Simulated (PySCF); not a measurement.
# CO2 (carbon dioxide) at SVWN5/cc-pVTZ

Aim: the vertical ionisation energy of CO2 (carbon dioxide) at SVWN5/cc-pVTZ, from 2 runs. 

The calculation is run with PySCF 2.14.0.

1 further run of the same task is left out (set aside as unsound or not needed).

**Measured values to compare with.**

NIST CCCBDB quotes, for the gas: vertical ionisation energy 13.78 eV.

How close the calculation comes is told below.

## (1) Starting point

CO2: 3 atoms, total charge 0, spin state singlet. As SMILES, `O=C=O`. Geometry: relaxed at PBE0-D4/def2-TZVP.

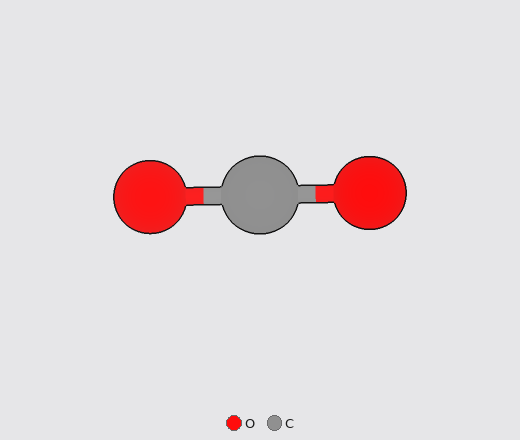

The structure, seen from a chosen angle (oxygen red, carbon grey).

## (2) A single-point energy at SVWN5/cc-pVTZ

File job.py:

```python
from pyscf import gto, dft

mol = gto.M(
    atom='''
O      0.702260    -2.063392     0.166731
C      0.000227     0.000094     0.000132
O     -0.702506     2.063297    -0.166844
''',
    unit='bohr',
    max_memory=1860,
    verbose=3,
    charge=0,
    spin=0,
    basis='cc-pvtz',
)

myscf = dft.RKS(mol, xc='svwn')
myscf.conv_tol = 1e-10
myscf.grids.level = 5
myscf.kernel()
if not myscf.converged:
    myscf = myscf.newton().run(myscf.mo_coeff, myscf.mo_occ)

e_tot = myscf.e_tot
print('Final energy', e_tot)
```

Run with:

```
$ OMP_NUM_THREADS=1 python job.py
```

Log:

```text
converged SCF energy = -187.26513742614
Final energy -187.26513742613957
```

It took 5.7 s on 1 thread of Arm Neoverse V1, shared host; peak memory 0.28 GiB.

## (3) The doublet cation at the same level

File run.py:

```python
from pyscf import gto, dft

mol = gto.M(
    atom='''
O    0.371620  -1.091900   0.088230
C    0.000120   0.000050   0.000070
O   -0.371750   1.091850  -0.088290
''',
    basis='cc-pvtz',
    verbose=4,
    spin=1,
    max_memory=1860,
    charge=1,
)

mf = dft.UKS(mol)
mf.xc = 'svwn'
mf.conv_tol = 1e-10
mf.grids.level = 5
mf.kernel()
if not mf.converged:
    mf = mf.newton().run(mf.mo_coeff, mf.mo_occ)

e_tot = mf.e_tot
print('E(%s) = %.9f' % ('SVWN5', e_tot))
```

Run with:

```
$ OMP_NUM_THREADS=1 python run.py
```

Log:

```text
PySCF version 2.14.0

[INPUT] num. atoms = 3
[INPUT] num. electrons = 21
[INPUT] charge = 1
[INPUT] spin (= nelec alpha-beta = 2S) = 1
[INPUT] symmetry False subgroup None
[INPUT] Mole.unit = angstrom
[INPUT] Symbol           X                Y                Z      unit          X                Y                Z       unit  Magmom
[INPUT]  1 O      0.371620000000  -1.091900000000   0.088230000000 AA    0.702260022411  -2.063391955413   0.166730535970 Bohr   0.0
[INPUT]  2 C      0.000120000000   0.000050000000   0.000070000000 AA    0.000226767135   0.000094486306   0.000132280829 Bohr   0.0
[INPUT]  3 O     -0.371750000000   1.091850000000  -0.088290000000 AA   -0.702505686807   2.063297469106  -0.166843919538 Bohr   0.0

nuclear repulsion = 58.5547118769778
number of shells = 27
number of NR pGTOs = 126
number of NR cGTOs = 90
basis = cc-pvtz
ecp = {}

******** <class 'pyscf.dft.uks.UKS'> ********
method = UKS
initial guess = minao
damping factor = 0
level_shift factor = 0
DIIS = <class 'pyscf.scf.diis.CDIIS'>
diis_start_cycle = 1
diis_space = 8
diis_damp = 0
SCF conv_tol = 1e-10
SCF conv_tol_grad = None
SCF max_cycles = 50
direct_scf = True
direct_scf_tol = 1e-13
number electrons alpha = 11  beta = 10
XC library pyscf.dft.libxc version 7.0.0
    S. Lehtola, C. Steigemann, M. J.T. Oliveira, and M. A.L. Marques.,  SoftwareX 7, 1–5 (2018)
XC functionals = svwn
    P. A. M. Dirac.,  Math. Proc. Cambridge Philos. Soc. 26, 376 (1930)
    F. Bloch.,  Z. Phys. 57, 545 (1929)
    S. H. Vosko, L. Wilk, and M. Nusair.,  Can. J. Phys. 58, 1200 (1980)
radial grids:
    Treutler-Ahlrichs [JCP 102, 346 (1995); DOI:10.1063/1.469408] (M4) radial grids

becke partition: Becke, JCP 88, 2547 (1988); DOI:10.1063/1.454033
pruning grids: <function nwchem_prune>
grids dens level: 5
symmetrized grids: False
atomic radii adjust function: <function treutler_atomic_radii_adjust>
small_rho_cutoff = 0
Set gradient conv threshold to 1e-05
tot grids = 128936
init E= -187.745275758504
[... the frontier-level lines of each cycle are left out ...]


cycle= 1 E= -186.675690969157  delta_E= 1.07  |g|= 0.412  |ddm|= 1.26
cycle= 2 E= -186.411609773426  delta_E= 0.264  |g|= 0.982  |ddm|= 0.864
cycle= 3 E= -186.747305022695  delta_E= -0.336  |g|= 0.0958  |ddm|= 0.342
cycle= 4 E= -186.748097149182  delta_E= -0.000792  |g|= 0.0866  |ddm|= 0.661



cycle= 5 E= -186.749288002538  delta_E= -0.00119  |g|= 0.061  |ddm|= 0.661



cycle= 6 E= -186.749696684429  delta_E= -0.000409  |g|= 0.0495  |ddm|= 0.00658



cycle= 7 E= -186.750152891089  delta_E= -0.000456  |g|= 0.0323  |ddm|= 0.008



cycle= 8 E= -186.750294840396  delta_E= -0.000142  |g|= 0.0245  |ddm|= 0.00542



cycle= 9 E= -186.75046634714  delta_E= -0.000172  |g|= 0.00906  |ddm|= 0.0073
cycle= 10 E= -186.750492678868  delta_E= -2.63e-05  |g|= 0.00129  |ddm|= 0.00431
cycle= 11 E= -186.75049304198  delta_E= -3.63e-07  |g|= 0.00075  |ddm|= 0.0053
cycle= 12 E= -186.750493172573  delta_E= -1.31e-07  |g|= 0.000406  |ddm|= 0.00338
cycle= 13 E= -186.750493226105  delta_E= -5.35e-08  |g|= 7.65e-06  |ddm|= 0.000184
cycle= 14 E= -186.750493226125  delta_E= -1.91e-11  |g|= 1.11e-06  |ddm|= 9.66e-06
Extra cycle  E= -186.750493226126  delta_E= -1.28e-12  |g|= 1.36e-06  |ddm|= 3.29e-06
converged SCF energy = -186.750493226126  <S^2> = 0.75618857  2S+1 = 2.006179
E(SVWN5) = -186.750493226
```

Run time: 12 s. Hardware: 1 thread of Arm Neoverse V1, shared host; peak memory 0.28 GiB.

## (4) Summary of results

Level: SVWN5/cc-pVTZ.

| quantity | value |
| --- | --- |
| singlet CO2: total energy | -187.26514 Eh |
| singlet CO2: dipole moment | 0.00 D |
| singlet CO2: HOMO energy | -9.21 eV |
| singlet CO2: LUMO energy | -0.38 eV |
| singlet CO2: HOMO–LUMO gap | 8.83 eV |
| doublet cation: total energy | -186.75049 Eh |
| doublet cation: HOMO energy (highest over α and β) | -18.88 eV |
| doublet cation: LUMO energy (lowest over α and β) | -18.85 eV |
| doublet cation: ⟨S²⟩ | 0.756 |
| vertical ionisation energy (to the doublet cation) | 14.004 eV |

What this shows: The vertical ionisation energy comes to 14.00 eV (323 kcal/mol). The negative HOMO energy of the first species, 9.21 eV, lies 4.80 eV below that difference. The measured vertical value is 13.78 eV (NIST CCCBDB): this level is 0.22 eV (1.6 %) too high. Mulliken charges (singlet CO2) run from -0.14 on O1 to +0.28 on C2; they depend strongly on the basis. Mulliken charges (doublet cation) run from +0.26 on O1 to +0.48 on C2; they depend strongly on the basis.
